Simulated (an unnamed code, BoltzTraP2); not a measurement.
# NaLaS2: band edges, effective masses and transport, part 2 of 4

Aim: where do the bands of NaLaS2 have their extrema, how heavy are electrons and holes, and what Seebeck coefficient follows?

unnamed code; DFT LDA, scalar-relativistic, plane waves, PAW.

So far, gap on the ground-state mesh (eV): step 2 (a first look on a coarse mesh) 0.705; step 3 (relaxing the structure, k-mesh 6×6×6) 0.549; step 4 (relaxation, k-mesh 10×10×6) 0.544; step 5 (tight relaxation) 0.546. The relaxed cell has a = 4.105, c = 5.564 Å (conventional setting).

## (6) Bands over the whole zone

A mesh of 14×14×10 points at fixed density shows where the extrema lie and feeds the interpolation.

Input file input.yaml:

```yaml
crystal:
  lattice:
    - [4.1052658087, 0.0, 0.0]
    - [0.0, 4.1052658087, 0.0]
    - [0.0, 0.0, 5.5642892185]
  atoms:
    - { symbol: Na, position: [0.0, 0.0, 0.0] }
    - { symbol: La, position: [0.5, 0.5, 0.5] }
    - { symbol: S, position: [0.0, 0.0, 0.5] }
    - { symbol: S, position: [0.5, 0.5, 0.0] }
kpoints:
  mp_grid: { grid: [10, 10, 6] }
  band_path:
    path:
      - [[0.0, 0.0, 0.0], [0.0, 0.5, 0.0], [0.5, 0.5, 0.0], [0.0, 0.0, 0.0], [0.0, 0.0, 0.5], [0.0, 0.5, 0.5], [0.5, 0.5, 0.5], [0.0, 0.0, 0.5]]
      - [[0.0, 0.5, 0.0], [0.0, 0.5, 0.5]]
      - [[0.5, 0.5, 0.0], [0.5, 0.5, 0.5]]
    npoints: 8
hamiltonian:
  xc: lda
scf:
  occupations: { method: gaussian, width: 0.01 }
  n_extra_bands: 10
output:
  eigenvalues: true
  boltztrap: { nscf_kmesh: [14, 14, 10] }
checkpoint:
  read: start.run
  write: ck
  compress: false
  write_wavefunctions: false
  write_every: 100000
```

Launch:

```sh
$ dft run input.yaml --threads 2 --pin off --max-ram 5120MiB --backend cpu --events-out ev --progress --plain --runs-dir out
```

Numbers of over 12 decimals in the logs are rounded to 6 here.

Output:

```text
[...]
Crystal: 4 atoms, lattice volume = 93.776 Å³
Basis set: ecut = 420 eV, 1835 PW (Γ)
Bands: 26, of which v1, the nominal top of the filled ones, is band 16 counted from 1 (15 counted from 0)
Symmetry: 16 space group operations
[...]
k-points: 84 of 600
[...]
SCF iter   2: F=-9289.023155 eV  HF=-9289.023155 eV  |F-HF|=6.55e-11  |Δ(HF+E_count)|=   2.15e-8  Δρ=3.35e-7  dr2=6.21e-11  ethr=1.00e-12  ⟨swp⟩=5.1  Hψ=7618  notcnv=0
SCF 1 converged in 2 iterations: F = -9289.023155 eV  dr2 = 6.21e-11
[...]
NSCF: frozen V_eff on 75 k-points
[...]
SCF converged after 2 iterations
Free energy (F): -9289.023155 eV
[...]
Internal energy: -9289.023155 eV  (E = F + TS)
E sigma→0 (E₀):  -9289.023155 eV
Fermi energy:    6.609005 eV
[...]
--- Band table (eV; the first three rows and the last of 84) ---
  k-point 0: bands = [... 12 lower, 5.0443, 6.2493, 6.2493, 6.2823, 6.8822, 9.4925, 9.6913, 9.7699, ... 6 higher]
  k-point 1: bands = [... 12 lower, 5.0510, 5.6612, 6.1325, 6.1325, 6.9035, 9.4746, 9.6884, 9.7112, ... 6 higher]
  k-point 2: bands = [... 12 lower, 5.0679, 5.0679, 5.9240, 5.9240, 6.9480, 9.4361, 9.6759, 9.6759, ... 6 higher]
  k-point 83: bands = [... 12 lower, 4.4534, 4.5187, 4.8882, 4.8882, 9.5039, 9.5039, 9.5644, 9.5644, ... 6 higher]
```

The job ended after 10 s (2 threads of Arm Neoverse V2, shared host; peak memory 0.49 GiB).

Electronic bands along the path, in eV, zero at the Fermi level of the run; v1 is the highest filled band, c1 the lowest empty one:

```
    point     v4     v3     v2     v1    c1    c2    c3    c4
        Γ  -1.56  -0.36  -0.36  -0.33  0.27  2.88  3.08  3.16
        X  -2.46  -2.02  -0.45  -0.30  2.63  2.82  2.94  3.03
        M  -1.80  -1.14  -1.14  -0.27  1.37  1.37  2.89  2.89
        Γ  -1.56  -0.36  -0.36  -0.33  0.27  2.88  3.08  3.16
        Z  -1.53  -1.53  -0.78  -0.78  0.36  2.81  3.06  3.06
        R  -2.99  -2.44  -0.63  -0.62  2.63  2.64  2.84  2.92
        A  -2.16  -2.09  -1.72  -1.72  2.90  2.90  2.96  2.96
        Z  -1.53  -1.53  -0.78  -0.78  0.36  2.81  3.06  3.06
jump to X  -2.46  -2.02  -0.45  -0.30  2.63  2.82  2.94  3.03
        R  -2.99  -2.44  -0.63  -0.62  2.63  2.64  2.84  2.92
jump to M  -1.80  -1.14  -1.14  -0.27  1.37  1.37  2.89  2.89
        A  -2.16  -2.09  -1.72  -1.72  2.90  2.90  2.96  2.96
```

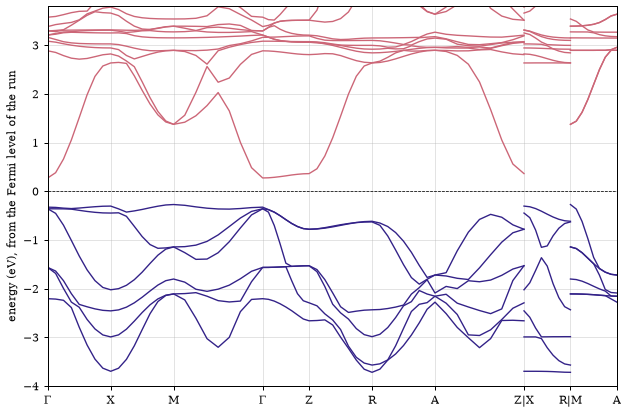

Electronic bands along the path; lines of filled and empty bands in two colours.

The path shows an indirect gap of 0.55 eV (valence top at M, conduction bottom at Γ). The least direct gap is 0.60 eV.

## (7) Curvature at the band edges

The curvature is taken from levels at small steps around each extremum, in 13 directions and at two step lengths.

input.yaml, the sections that differ from step 6:

```yaml
kpoints:
  mp_grid: { grid: [10, 10, 6] }
output:
  eigenvalues: true
  eigenstates:
    kpoints:
      - [0.0, 0.0, 0.0]
      - [0.005226987, 0.0, 0.0]
      - [0.0, 0.005226987, 0.0]
      - [0.0, 0.0, 0.007084673]
      - [0.003696038, 0.003696038, 0.0]
      - [0.003696038, -0.003696038, 0.0]
      - [0.003696038, 0.0, 0.00500962]
      - [0.003696038, 0.0, -0.00500962]
      [... 151 more points cut here ...]
# crystal, hamiltonian, scf, checkpoint: as in step 6
```

Output:

```text
[...]
Crystal: 4 atoms, lattice volume = 93.776 Å³
Basis set: ecut = 420 eV, 1835 PW (Γ)
Bands: 26, of which v1, the nominal top of the filled ones, is band 16 counted from 1 (15 counted from 0)
Symmetry: 16 space group operations
[...]
k-points: 84 of 600
[...]
SCF iter   2: F=-9289.023155 eV  HF=-9289.023155 eV  |F-HF|=6.55e-11  |Δ(HF+E_count)|=   2.15e-8  Δρ=3.35e-7  dr2=6.21e-11  ethr=1.00e-12  ⟨swp⟩=5.1  Hψ=7618  notcnv=0
SCF 1 converged in 2 iterations: F = -9289.023155 eV  dr2 = 6.21e-11
[...]
SCF converged after 2 iterations
Free energy (F): -9289.023155 eV
[...]
Internal energy: -9289.023155 eV  (E = F + TS)
E sigma→0 (E₀):  -9289.023155 eV
Fermi energy:    6.609005 eV
[...]
--- Band table (eV; the first three rows and the last of 84) ---
  k-point 0: bands = [... 12 lower, 5.0443, 6.2493, 6.2493, 6.2823, 6.8822, 9.4925, 9.6913, 9.7699, ... 6 higher]
  k-point 1: bands = [... 12 lower, 5.0510, 5.6612, 6.1325, 6.1325, 6.9035, 9.4746, 9.6884, 9.7112, ... 6 higher]
  k-point 2: bands = [... 12 lower, 5.0679, 5.0679, 5.9240, 5.9240, 6.9480, 9.4361, 9.6759, 9.6759, ... 6 higher]
  k-point 83: bands = [... 12 lower, 4.4534, 4.5187, 4.8882, 4.8882, 9.5039, 9.5039, 9.5644, 9.5644, ... 6 higher]
```

It took 7.5 s on 2 threads; peak memory 0.44 GiB; 15 s of CPU time.

This step gave:

```yaml
gap: 0.5463 eV
least_direct_gap_at_the_extrema: 0.5999 eV
```

Principal masses from central differences at 0.008 and 0.03 1/Å; none where several bands meet, where no mass tensor could be fitted or where the gap at the point is too small for a parabola. Band extrema:

```
      band  point    k1    k2  k3  valleys in the zone  degeneracy  E - E_VBM (eV)  direct gap there (eV)  m1 (m_e)  m2 (m_e)  m3 (m_e)  DOS mass of one valley (m_e)  conductivity mass (m_e)  non-parabolicity (1/eV)
conduction      Γ     0     0   0                    1           1          0.5463                 0.5999     0.307     0.307      5.82                          0.82                    0.449                        -
   valence      M  -0.5  -0.5   0                    1           1               0                  1.647     0.199      3.72      3.72                           1.4                    0.538                        -
   valence      X     0  -0.5   0                    2           1          -0.032                   2.94     0.597      1.39      10.2                          2.04                      1.2                        -
```

Cartesian directions of the cell. Directional masses, by row:

```
      band  point  branch from the edge  offset from the edge (eV)  m along 100 (m_e)  m along 010 (m_e)  m along 001 (m_e)  m along 110 (m_e)  m along 101 (m_e)  m along 011 (m_e)  m along 111 (m_e)
conduction      Γ                     1                          0              0.307              0.307               5.84              0.307              0.584              0.584              0.449
   valence      M                     1                          0               3.72               3.72              0.199               3.73              0.377              0.377              0.538
   valence      X                     1                          0              0.597               10.2               1.39               1.13              0.834               2.44                1.2
```

Band alignment, in eV, zero at the valence-band maximum:

```
              energy (eV)
conduction Γ         0.55
   valence M         0.00
   valence X        -0.03
```

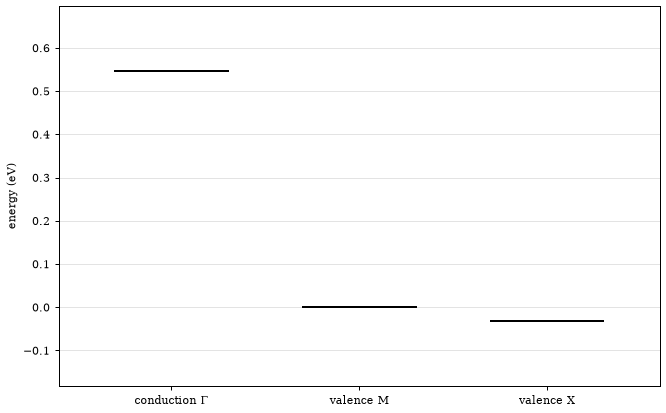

Band alignment.

The refined gap is 0.546 eV, within a few meV of the value on the ground-state mesh. Spin–orbit coupling is left out, and with these heavy atoms it can move the edges and change the masses.

[end of part 2 of 4]

[Launcher and loader lines and one remark on files are left out of these logs.]

[Logs are printed without paths, hosts, clocks, repeated set-up lines and the standing remarks that a program may print on its own settings, such as how far it seeks lower states.]

[Hosts, paths, dates, database ids (printed as entryN), source tags and the programs' standing remarks are cut or masked in the printed files.]
